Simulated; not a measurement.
# CH₈NPSi₂: a spread of methods and bases, part 2 of 2

Gaussian basis; the settings change from run to run.

## Step 8: PBE0-DH/pcseg-2

Set apart from the defaults: charge +1, multiplicity 2, the search for lower states set to light.

Contents of in.yaml:

```yaml
crystal:
  periodic: [false, false, false]
  atoms:
    - {symbol: Si, position_ang: [-1.802309, 0.861779, 0.034728]}
    - {symbol: C, position_ang: [0.041867, 0.976338, 0.412549]}
    - {symbol: N, position_ang: [0.606737, -0.346398, 0.505374]}
    - {symbol: Si, position_ang: [0.880831, -1.714103, -0.476709]}
    - {symbol: P, position_ang: [2.251759, -0.794934, 0.969115]}
    - {symbol: H, position_ang: [-2.365017, 2.216987, -0.209356]}
    - {symbol: H, position_ang: [-1.992847, 0.030295, -1.186480]}
    - {symbol: H, position_ang: [-2.523680, 0.219922, 1.163260]}
    - {symbol: H, position_ang: [0.539101, 1.591006, -0.353576]}
    - {symbol: H, position_ang: [0.173377, 1.504448, 1.365068]}
    - {symbol: H, position_ang: [1.127878, -1.512679, -1.926352]}
    - {symbol: H, position_ang: [0.081139, -2.930052, -0.206549]}
    - {symbol: H, position_ang: [3.001763, -0.137311, -0.076273]}
basis:
  gaussian: {orbitals: pcseg-2}
total_charge: 1
magnetization: {spin_polarized: true, initial_magnetization: 1}
hamiltonian: {xc: {name: PBE0-DH}}
scf: {lower_state_search: light}
output: {forces: true}
```

Launch:

```console
dft run in.yaml --threads 4 --pin off --events-out ev --progress --plain --max-ram 10444MiB
```

What it wrote:

```text
Functional definition: PBE0-DH
  name "PBE0-DH"
  cite "Brémond & Adamo, J. Chem. Phys. 135, 024106 (2011) doi:10.1063/1.3604569"
  cite "Perdew, Burke & Ernzerhof, Phys. Rev. Lett. 77, 3865 (1996) doi:10.1103/PhysRevLett.77.3865"
  parameter a = 1/2
  parameter c = 1/8
  exchange = (1 - a)*pbe_x + a*exact_x
  correlation = (1 - c)*pbe_c + c*(mp2_os + mp2_ss)
1635 factors; integrals over basis functions are off by at most 1.1e-3 eV
mean field evaluation 1: about -27661.6283 eV, gradient 5.5e1 eV
mean field evaluation 2: about -27661.9187 eV, gradient 5.5e1 eV
mean field evaluation 4: about -27675.2879 eV, gradient 9.9e0 eV
mean field evaluation 8: about -27675.9666 eV, gradient 9.2e-1 eV
mean field evaluation 16: about -27676.0110 eV, gradient 3.5e-2 eV
mean field evaluation 32: about -27676.0110 eV, gradient 1.8e-5 eV
mean field -27676.01103540 eV, -1017.0746460767 hartree, gradient 8.2e-6 eV, S^2 0.768334; 6 other end points of the search recorded, 0 dependent functions left out
17 core orbitals not correlated: weight in the atoms' cores, before any rotation towards them, 1.000 or more for the frozen orbitals, at most 0.000 for the correlated occupied ones
reference -27676.01106722 eV, -1017.0746472463 hartree; 15, 14 occupied and 242, 243 virtual orbitals, 1635 factors
second order -25.09335256 eV of doubles, -0.00000000 eV of singles
the calculation of the forces begins
Total energy: -27679.14773629 eV, -1017.1899177085 hartree
Atom 0 at    -1.802309     0.861779     0.034728 Å, force    -1.221460     0.187006    -0.235621 eV/Å
Atom 1 at     0.041867     0.976338     0.412549 Å, force    -0.218588     0.162681     0.188943 eV/Å
Atom 2 at     0.606737    -0.346398     0.505374 Å, force     1.424077     1.759952     0.552180 eV/Å
Atom 3 at     0.880831    -1.714103    -0.476709 Å, force    -0.445803    -2.119346    -1.076954 eV/Å
Atom 4 at     2.251759    -0.794934     0.969115 Å, force    -0.639243    -0.398338    -0.824571 eV/Å
Atom 5 at    -2.365017     2.216987    -0.209356 Å, force     0.285340    -0.174972     0.065543 eV/Å
Atom 6 at    -1.992847     0.030295    -1.186480 Å, force     0.256542     0.014652     0.136247 eV/Å
Atom 7 at    -2.523680     0.219922     1.163260 Å, force     0.280321     0.034628    -0.073309 eV/Å
Atom 8 at     0.539101     1.591006    -0.353576 Å, force     0.036423    -0.271060     0.075542 eV/Å
Atom 9 at     0.173377     1.504448     1.365068 Å, force     0.242727    -0.190084    -0.192876 eV/Å
Atom 10 at     1.127878    -1.512679    -1.926352 Å, force    -0.090709     0.227131     0.309507 eV/Å
Atom 11 at     0.081139    -2.930052    -0.206549 Å, force     0.274651     0.224916     0.243955 eV/Å
Atom 12 at     3.001763    -0.137311    -0.076273 Å, force    -0.184277     0.542835     0.831414 eV/Å
Dipole moment:     0.634330    -0.129237    -0.119315 e Å
```

It took 34 s on 4 threads of Intel Xeon 6975P-C, shared host; peak memory 1.4 GiB.

Largest force 2.419 eV/Å, ⟨S²⟩ 0.768.

## Step 9: r2SCAN50/cc-pVTZ-DK

Changes to in.yaml since step 8:

```diff
@@ -17,7 +17,3 @@
 basis:
-  gaussian: {orbitals: pcseg-2}
-total_charge: 1
-magnetization: {spin_polarized: true, initial_magnetization: 1}
-hamiltonian: {xc: {name: PBE0-DH}}
-scf: {lower_state_search: light}
-output: {forces: true}
+  gaussian: {orbitals: cc-pVTZ-DK}
+hamiltonian: {xc: {name: r2SCAN50}}
```

The command is unchanged.

What it wrote:

```text
Functional definition: r2SCAN50
  name "r2SCAN50"
  cite "Bursch, Neugebauer, Ehlert & Grimme, J. Chem. Phys. 156, 134105 (2022) doi:10.1063/5.0086040"
  cite "Furness, Kaplan, Ning, Perdew & Sun, J. Phys. Chem. Lett. 11, 8208 (2020) doi:10.1021/acs.jpclett.0c02405"
  cite "Furness, Kaplan, Ning, Perdew & Sun, J. Phys. Chem. Lett. 11, 9248 (2020) doi:10.1021/acs.jpclett.0c03077"
  parent r2scan
  parameter a = 0.5
  parameter k0 = 0.174
  parameter k1 = 0.065
  parameter a1 = 4.9479
  exchange = (1 - a)*r2scan_x(k0 = k0, k1 = k1, a1 = a1) + a*exact_x
  correlation = r2scan_c
1809 factors; their error is unknown
mean field evaluation 1: about -27749.0447 eV, gradient 4.6e1 eV
mean field evaluation 2: about -27745.1081 eV, gradient 6.1e1 eV
mean field evaluation 4: about -27753.6147 eV, gradient 2.5e0 eV
mean field evaluation 8: about -27753.9646 eV, gradient 6.7e-2 eV
mean field evaluation 16: about -27753.9646 eV, gradient 3.7e-5 eV
mean field -27753.96457790 eV, -1019.9393859248 hartree, gradient 3.7e-5 eV, S^2 0.000000; 0 other end points of the search recorded, 0 dependent functions left out
reference -27753.96458645 eV, -1019.9393862391 hartree; 32, 32 occupied and 242, 242 virtual orbitals, 1809 factors
Total energy: -27753.96458645 eV, -1019.9393862391 hartree
Relativity: scalar
```

Run time: 3.4 s. Hardware: 4 threads of Intel Xeon 6975P-C, shared host; peak memory 0.73 GiB.

## Step 10: B97M-V/def2-SVP

This run has charge +1, multiplicity 2, restricted open-shell orbitals, density fitting with def2-universal-jkfit, a grid of angular degree 47, a point charge of -1.00 e beside it.

Changes to in.yaml since step 9:

```diff
@@ -17,3 +17,5 @@
 basis:
-  gaussian: {orbitals: cc-pVTZ-DK}
-hamiltonian: {xc: {name: r2SCAN50}}
+  gaussian: {orbitals: def2-SVP, fitting: {mean_field: def2-universal-jkfit}, final_grid: {core_spheres: 20, valence_spheres: 16, degree: 47}, point_charges: [{charge: -1.00, position_ang: [7.865, 0.698, -0.552]}]}
+total_charge: 1
+magnetization: {spin_polarized: false, initial_magnetization: 1}
+hamiltonian: {xc: {name: B97M-V}}
```

Launched as before.

What it wrote:

```text
Functional definition: B97M-V
  name "B97M-V"
  cite "Mardirossian & Head-Gordon, J. Chem. Phys. 142, 074111 (2015) doi:10.1063/1.4907719"
  cite "Becke, J. Chem. Phys. 107, 8554 (1997) doi:10.1063/1.475007"
  cite "Vydrov & Van Voorhis, J. Chem. Phys. 133, 244103 (2010) doi:10.1063/1.3521275"
  # Of w^i u^j: cxij and so on, Table III.
  parameter cx00 = 1.000
  parameter cx01 = 1.308
  parameter cx02 = 1.901
  parameter cx10 = 0.416
  parameter cx11 = 3.070
  parameter css00 = 1.000
  parameter css02 = -1.855
  parameter css10 = -5.668
  parameter css32 = -20.497
  parameter css42 = -20.364
  parameter cos00 = 1.000
  parameter cos01 = 1.573
  parameter cos03 = -6.298
  parameter cos10 = 2.535
  parameter cos32 = -6.427
  parameter b = 6.0
  parameter c = 0.01
  gx(w, u) = cx00 + cx01*u + cx02*u^2 + (cx10 + cx11*u)*w
  gss(w, u) = css00 + css02*u^2 + css10*w + (css32*w^3 + css42*w^4)*u^2
  gos(w, u) = cos00 + cos01*u + cos03*u^3 + cos10*w + cos32*w^3*u^2
  exchange = spin_sum(e_x_unif_s*gx(b97_w, b97_u_x))
  correlation = spin_sum(e_c_pw_mod_same_spin*gss(b97_w, b97_u_same))
      + integral(e_c_pw_mod_opposite_spin*gos(b97_w_opposite, b97_u_opposite)) + vv10(b, c)
680 factors; integrals over basis functions are off by at most 3.7e-1 eV
mean field evaluation 1: about -27660.5944 eV, gradient 7.9e1 eV
mean field evaluation 2: about -27660.6015 eV, gradient 7.9e1 eV
mean field evaluation 4: about -27676.4852 eV, gradient 1.4e1 eV
mean field evaluation 8: about -27677.4253 eV, gradient 1.6e0 eV
mean field evaluation 16: about -27677.4321 eV, gradient 2.5e-3 eV
mean field evaluation 32: about -27675.3247 eV, gradient 5.9e0 eV
mean field evaluation 64: about -27672.5386 eV, gradient 1.2e1 eV
mean field -27677.43208370 eV, -1017.1268686389 hartree, gradient 8.5e-5 eV, S^2 0.750000; 6 other end points of the search recorded, 0 dependent functions left out
reference -27677.43214519 eV, -1017.1268708986 hartree; 32, 31 occupied and 90, 91 virtual orbitals, 680 factors
Total energy: -27677.43214519 eV, -1017.1268708986 hartree
```

Wall time 9 s (4 threads of Intel Xeon 6975P-C, shared host).

## Step 11: The runs in one table

| level | charge | multiplicity | geometry | functions | energy (eV) | time |
| --- | --- | --- | --- | --- | --- | --- |
| PBE-QIDH/cc-pVDZ | 0 | 1 | shaken | 122 | -27676.953 | 1.8 s |
| CAM-B3LYP/cc-pVTZ-DK | 0 | 1 | scaled | 274 | -27757.788 | 13 s |
| CAM-B3LYP/aug-pcseg-2 | 0 | 1 | shaken | 426 | -27702.176 | 56 s |
| r2SCANh/STO-3G | 0 | 1 | relaxed | 45 | -27420.396 | 0.7 s |
| wB97M-V/STO-3G | 0 | 1 | shaken | 45 | -27373.372 | 1.1 s |
| rPW86-PBE/def2-TZVP | 0 | 1 | shaken | 221 | -27731.388 | 4 s |
| PBE0-DH/pcseg-2 | 1 | 2 | relaxed | 274 | -27679.148 | 34 s |
| r2SCAN50/cc-pVTZ-DK | 0 | 1 | relaxed | 274 | -27753.965 | 3.4 s |
| B97M-V/def2-SVP | 1 | 2 | relaxed, point charge | 122 | -27677.432 | 9 s |

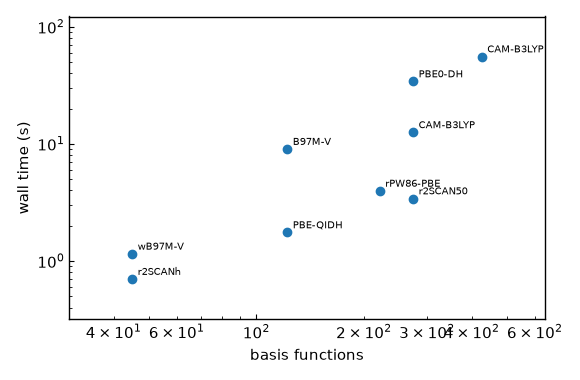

Wall time against the number of basis functions (shared host).

## Step 12: Results

This closing draws on all 2 parts.

| quantity | value |
| --- | --- |
| runs | 9 |
| quickest | r2SCANh/STO-3G, 0.7 s |
| slowest | CAM-B3LYP/aug-pcseg-2, 56 s |
| spread of total energies, same state and geometry | 333.6 eV |

What this shows: CAM-B3LYP/aug-pcseg-2 took 79 times as long as r2SCANh/STO-3G. The jobs differ in tasks and options as well as level. Total energies at one charge and spin differ by 334 eV between levels, so only differences within one level mean anything. At the PBE0-D4/def2-TZVP geometry and in the same state, the sound runs without point charges leave forces up to 1.30 eV/Å (r2SCANh/STO-3G), against 5.8 eV/Å where the atoms were moved.
